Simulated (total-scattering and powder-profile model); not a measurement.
# How small particles of Eu₃As₄ scatter

Eu₃As₄ (space group Fdd2, No. 43); a = 14.683 Å, b = 17.402 Å and c = 5.806 Å (computed by DFT). The scattering of X-rays by spheres cut from this crystal, 1, 1.2 and 3.6 nm across, was summed over all pairs of atoms (Debye's formula). The particles keep the crystal's positions; real surfaces would relax.

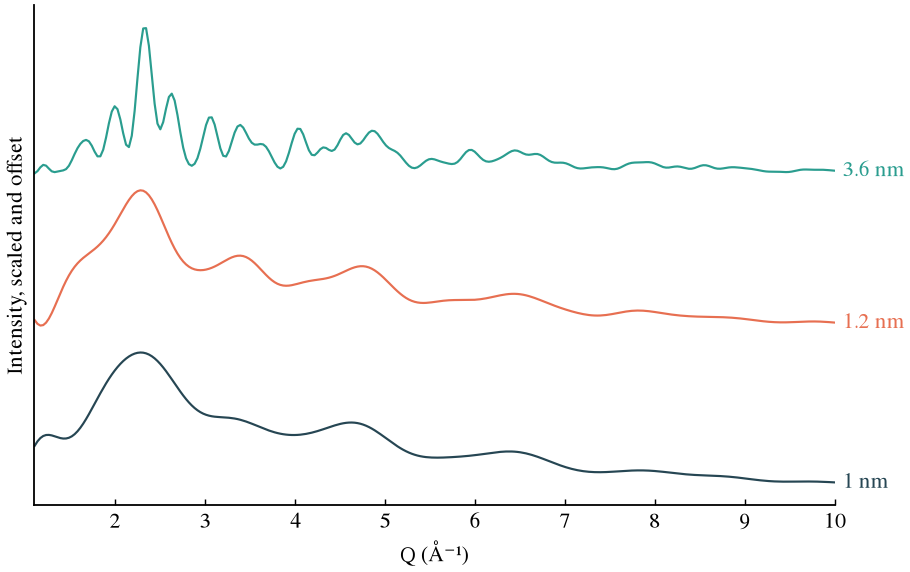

The strongest peak of the largest particle stands at 2.34 Å⁻¹. Its width at half height, counted from the valleys beside it, shrinks from 0.92 Å⁻¹ at 1 nm to 0.17 Å⁻¹ at 3.6 nm. A sphere of diameter D gives peaks about 7/D wide, 0.19 Å⁻¹ for 3.6 nm. The smallest particle has only 18 atoms, the largest 934. With so few, the lines of the crystal become broad humps. Cut out around one atom, the smallest sphere doesn't have the crystal's composition either: it holds 9 Eu and 9 As atoms. Whether Eu₃As₄ takes this structure at room conditions isn't tested here.

Measured cost of a run of the study that this comes from (pymatgen, X-ray powder pattern, Eu3As4): 1 s on 1 thread of Intel Xeon 6975P-C (Granite Rapids), shared host.
